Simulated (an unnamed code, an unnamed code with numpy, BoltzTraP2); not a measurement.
# Carriers in BeTe, part 3 of 3

How do electrons and holes move in BeTe? Find the band edges, their curvature and the transport coefficients against doping.

unnamed code; DFT LDA, scalar-relativistic, plane waves, PAW.

So far, gap on the ground-state mesh (eV): step 2 (a first look on a coarse mesh) 2.20; step 3 (relaxing the structure) 2.07; step 4 (tight relaxation) 2.06; step 6 (effective masses) 2.06.

### 8. BoltzTraP2

BoltzTraP2 reads the same dense bands, as an independent check.

This step: DFT LDA, scalar-relativistic, plane waves, PAW; rigid bands, constant relaxation time (BoltzTraP2 26.3.1).

Started as:

```bash
$ btp2 -vv -n 2 interpolate -m 5 -e -0.11 -E 0.11 boltztrap.boltztrap
$ btp2 -vv -n 2 integrate interpolation.bt2 200:900:200
```

Numbers of over 12 decimals in the logs are rounded to 6 here.

Log:

```text
[... loader messages cut ...]
INFO    │ successfully loaded a VASP calculation
INFO    │ Fermi energy: 0.325777
INFO    │ Number of independent second-order linear response tensors: 2
INFO    │ Nvalence (before BANDANA) = 36.0
INFO    │ BANDANA output
INFO    │ 13 0.080260 0.243205 True
INFO    │ 14 0.113281 0.260088 True
INFO    │ 15 0.134586 0.279835 True
INFO    │ 16 0.170582 0.287856 True
INFO    │ 17 0.173278 0.287856 True
INFO    │ 18 0.363698 0.430040 True
INFO    │ 19 0.375654 0.510974 True
INFO    │ 20 0.409849 0.510974 True
INFO    │ 21 0.412266 0.530897 True
INFO    │ Nvalence (after BANDANA chops off low and high lying bands) = 10.0
INFO    │ there are 222 irreducible k points in the input
INFO    │ 1110 irreducible k points have been requested
INFO    │ 24 unique rotations
INFO    │ 26640 total k points in the sphere
INFO    │ 1353 irreducible k points have been generated
INFO    │ the interpolation took 0.213 s
INFO    │ about to save the results to <dir>
INFO    │ saving the results took 0.0626 s
INFO    │ successfully loaded a BT2 calculation
INFO    │ Fermi energy: 0.325777
INFO    │ sucessfully loaded interpolation.bt2
INFO    │ rebuilding the bands took 0.366 s
INFO    │ computing the DOS took 0.263 s
INFO    │ smoothing the DOS took 0.0009 s
INFO    │ Temperatures: [200. 400. 600. 800.]
INFO    │ Fermi level from DFT: 0.325777
INFO    │ Refined Fermi level: 0.325844
INFO    │ Intrinsic chemical potential for each T: [0.32584426 0.32584426 0.32584426 0.32584426]
INFO    │ Chemical potentials: [0.10394257 0.10425912 0.10457567 ... 0.50659442 0.50691097 0.50722752]
INFO    │ computing the FD moments took 0.652 s
INFO    │ trace output file: interpolation.trace
INFO    │ conductivity/seebeck output file: interpolation.condtens
INFO    │ Hall coefficient output file: interpolation.halltens
INFO    │ JSON output file: interpolation.btj
```

Elapsed: 5.3 s, on 2 threads of Arm Neoverse V2, shared host; peak memory 0.47 GiB; 5.7 s of CPU time.

Resolved: 1.6 or more steps of the interpolation mesh to the thermal or Fermi wavevector, and some 400 points in the thermal shell; interpolated between the rows of .condtens and .halltens to the stated doping; y agrees with x. Transport, by row, the first 40 of 48 rows:

```csv
T (K),"doping (cm^-3, + holes)",mu - E_VBM (eV),S x (uV/K),S z (uV/K),sigma/tau x (1/(Ω m s)),sigma/tau z (1/(Ω m s)),kappa_e/tau x (W/(m K s)),kappa_e/tau z (W/(m K s)),"R_H xyz, B along z (cm³/C)",resolved by the mesh
200,-1.00e21,2.26,-36.7,-56.7,9.08e19,3.95e19,4.18e14,1.56e14,-0.00235,no
200,-3.00e20,2.177,-114.4,-66.5,2.66e19,1.30e19,1.24e14,6.30e13,-0.00897,no
200,-1.00e20,2.127,-138.4,-122.2,8.07e18,4.91e18,4.08e13,2.25e13,-0.0335,no
200,-3.00e19,2.092,-227.7,-167.7,2.39e18,1.90e18,1.05e13,8.59e12,-0.119,no
200,-1.00e19,2.068,-312,-246.4,7.58e17,7.15e17,3.67e12,2.76e12,-0.395,no
200,-1.00e18,2.025,-497.4,-445.4,7.34e16,7.17e16,3.97e11,2.50e11,-4.22,no
200,1.00e18,0.0429,457.7,406.7,5.02e16,3.67e16,1.49e11,1.48e11,12.4,no
200,1.00e19,-0.0018,253.9,222.4,5.53e17,3.49e17,1.58e12,1.45e12,1.21,no
200,3.00e19,-0.0312,146,147.8,1.86e18,1.01e18,5.69e12,4.31e12,0.388,no
200,1.00e20,-0.0839,77.1,82.7,5.08e18,3.32e18,2.69e13,1.52e13,0.105,no
200,3.00e20,-0.1751,38.4,48.6,1.45e19,1.02e19,7.92e13,5.08e13,0.0292,no
200,1.00e21,-0.3541,22.3,41.4,4.63e19,3.82e19,2.25e14,2.20e14,0.00693,no
400,-1.00e21,2.253,-92,-91.8,8.84e19,3.69e19,8.23e14,3.24e14,-0.00233,no
400,-3.00e20,2.161,-166.7,-143.4,2.74e19,1.24e19,2.30e14,1.16e14,-0.00824,no
400,-1.00e20,2.102,-244,-206.4,8.66e18,4.57e18,7.80e13,4.16e13,-0.0281,no
400,-3.00e19,2.052,-338.6,-291.5,2.54e18,1.48e18,2.34e13,1.33e13,-0.0991,no
400,-1.00e19,2.011,-430.2,-379.7,8.41e17,5.10e17,7.80e12,4.50e12,-0.304,no
400,-1.00e18,1.931,-627,-575.1,8.37e16,5.18e16,7.79e11,4.52e11,-3.07,no
400,1.00e18,0.121,516.3,516.3,5.50e16,3.42e16,3.83e11,2.87e11,11.2,yes
400,1.00e19,0.0383,317.9,321.8,5.54e17,3.40e17,3.96e12,2.88e12,1.11,yes
400,3.00e19,-0.0068,225.1,234.4,1.66e18,1.01e18,1.26e13,8.75e12,0.363,yes
400,1.00e20,-0.0723,139.1,150.1,5.31e18,3.38e18,4.52e13,3.09e13,0.0999,no
400,3.00e20,-0.1684,81.1,96.3,1.51e19,1.06e19,1.40e14,1.03e14,0.0278,yes
400,1.00e21,-0.3503,45,61.2,4.62e19,4.16e19,4.41e14,3.85e14,0.00722,yes
600,-1.00e21,2.24,-131.3,-127.2,8.80e19,3.63e19,1.09e15,4.69e14,-0.00229,no
600,-3.00e20,2.136,-214.2,-197.7,2.69e19,1.18e19,3.25e14,1.56e14,-0.00806,no
600,-1.00e20,2.064,-300.7,-274.1,8.84e18,4.19e18,1.08e14,5.54e13,-0.0255,yes
600,-3.00e19,1.996,-400.8,-369.1,2.63e18,1.30e18,3.26e13,1.72e13,-0.0875,yes
600,-1.00e19,1.937,-494.3,-460.9,8.74e17,4.38e17,1.09e13,5.78e12,-0.265,yes
600,-1.00e18,1.817,-692.1,-657.9,8.73e16,4.40e16,1.09e12,5.78e11,-2.66,yes
600,1.00e18,0.2138,569.3,582.9,5.35e16,3.44e16,6.05e11,4.64e11,10.3,yes
600,1.00e19,0.0921,371.9,386.5,5.35e17,3.44e17,6.12e12,4.67e12,1.02,yes
600,3.00e19,0.0296,279.8,295.9,1.60e18,1.03e18,1.87e13,1.41e13,0.334,yes
600,1.00e20,-0.0517,186.6,204.4,5.20e18,3.48e18,6.42e13,4.88e13,0.094,yes
600,3.00e20,-0.1567,117.4,136.8,1.49e19,1.09e19,1.97e14,1.56e14,0.0274,yes
600,1.00e21,-0.3441,66,79.3,4.59e19,4.16e19,6.38e14,5.52e14,0.00725,yes
800,-1.00e21,2.223,-158.3,-157.5,8.68e19,3.59e19,1.29e15,6.05e14,-0.0023,yes
800,-3.00e20,2.103,-249.2,-238.8,2.64e19,1.14e19,3.93e14,1.93e14,-0.00794,yes
800,-1.00e20,2.016,-339.1,-322.9,8.79e18,3.94e18,1.32e14,6.68e13,-0.0245,yes
800,-3.00e19,1.928,-441,-422,2.63e18,1.20e18,3.96e13,2.04e13,-0.0826,yes
```

Where its mesh resolves the carriers it lies within 1 µV/K of the own sums, in the mean over directions.

### 9. Transport again, with the gap or the interpolation changed

Another number of star functions tests whether the interpolation has settled.

This step: DFT LDA, scalar-relativistic, plane waves, PAW (unnamed code with numpy post-processing).

This step gave:

```yaml
hole_density_of_states_mass_at_300_k: 0.92 m_e, all valleys
electron_density_of_states_mass_at_300_k: 0.983 m_e, all valleys; rough where light
```

Mean of the diagonal. Table of Seebeck coefficient by n-type doping:

```csv
n-type doping (cm^-3),300 K (μV/K),600 K (μV/K),900 K (μV/K)
1.0e17,-753,-882,-944
1.0e18,-556,-683,-746
3.0e18,-462,-589,-651
1.0e19,-362,-486,-547
3.0e19,-276,-393,-453
1.0e20,-,-294,-352
3.0e20,-,-212,-262
1.0e21,-,-130,-170
```

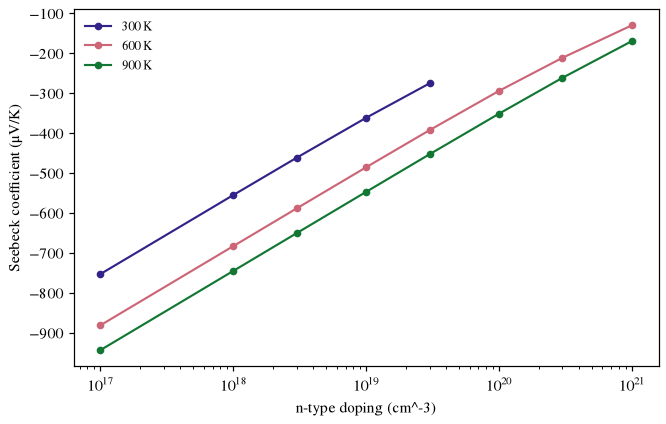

Seebeck coefficient, plotted against n-type doping.

Mean of the diagonal. The Seebeck coefficient by p-type doping:

```csv
p-type doping (cm^-3),300 K (μV/K),600 K (μV/K),900 K (μV/K)
1.0e17,676,771,833
1.0e18,477,572,635
3.0e18,383,478,541
1.0e19,281,376,438
3.0e19,194,284,345
1.0e20,111,191,248
3.0e20,63,122,169
1.0e21,35.1,70.7,101
```

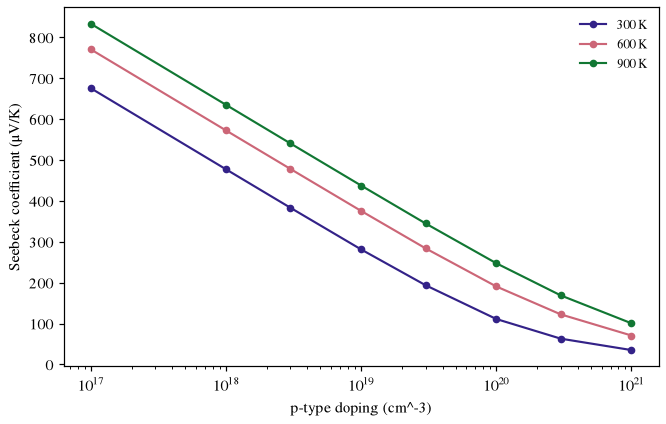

Seebeck coefficient against p-type doping.

Settings: bands on 18×18×10 points, 327 star functions (1 a point), sums on 63×63×33; no shift of the gap.

For p-type 1e18 cm⁻³ at 900 K the Seebeck coefficient goes from 637 to 635 µV/K.

### 10. What came out

```json
{"gap": "2.064 eV, indirect", "valence-band maximum": "Γ", "conduction-band minimum": "K", "electron masses (mₑ)": "0.265, 0.448, 0.448", "electron valleys": "2", "hole masses along [100], from the top branch down (mₑ)": "0.848, 0.159", "hole masses along [001], from the top branch down (mₑ)": "0.782, 0.782", "Seebeck coefficient at 300 K, n-type 1e19 cm⁻³ (x, y, z)": "-380, -380, -320 µV/K", "Seebeck coefficient at 300 K, p-type 1e19 cm⁻³ (x, y, z)": "284, 284, 280 µV/K"}
```

In words: BeTe has an indirect gap of 2.06 eV at this level, from Γ to K, with conductivity masses of 0.36 mₑ (from the curvature) for electrons and 0.58 mₑ (thermal average) for holes. The conduction valley is anisotropic: its heaviest mass is 1.7 times its lightest. A second conduction valley lies only 0.035 eV higher, within a few kT at 300 K, so it holds a share of the electrons that grows with its mass, and the mass of the lowest valley alone does not describe them. The valence top is 2-fold degenerate, so holes have several branches whose masses depend on direction. At 1e20 cm⁻³ and 300 K the power factor over τ is larger for electrons, by a factor of 4.5; equal relaxation times are assumed, which favours heavy bands. BoltzTraP2 and the finer own interpolation differ by 0 µV/K in the median over 10 shared points, 1 at most. Between 1e17 and 1e18 cm⁻³ the Seebeck coefficient of holes falls by 198 µV/K, the (k/e) ln 10 = 198 µV/K a decade of a non-degenerate gas. The Lorenz number goes from 1.84 there (1.86 for one parabolic band at constant τ) to 2.39 at 1e21 cm⁻³, near the degenerate limit of 2.44, in 1e-8 V²/K². At 300 K and 1e18 cm⁻³ the electrons give a Lorenz number of 2.34e-8 V²/K², against 1.86e-8 for one parabolic band: non-parabolic or further bands raise it, and so does an edge that the interpolation resolves poorly, so the value is rough. The order of the valleys is fragile: by their volume potentials in LDA the M valley drops below the K valley at a volume change of about +1.7 %, while the starting entry lies at +6.4 %, beyond that point. Semilocal functionals usually give gaps that are too small, and light masses that are too light along with them. Spin–orbit coupling is left out, which can shift and split bands of the heavier elements.

[Launcher and loader lines and one remark on files are left out of these logs.]

[Logs are printed without paths, hosts, clocks, repeated set-up lines and the standing remarks that a program may print on its own settings, such as how far it seeks lower states.]

[Hosts, paths, dates, database ids (printed as entryN), source tags and the programs' standing remarks are cut or masked in the printed files.]
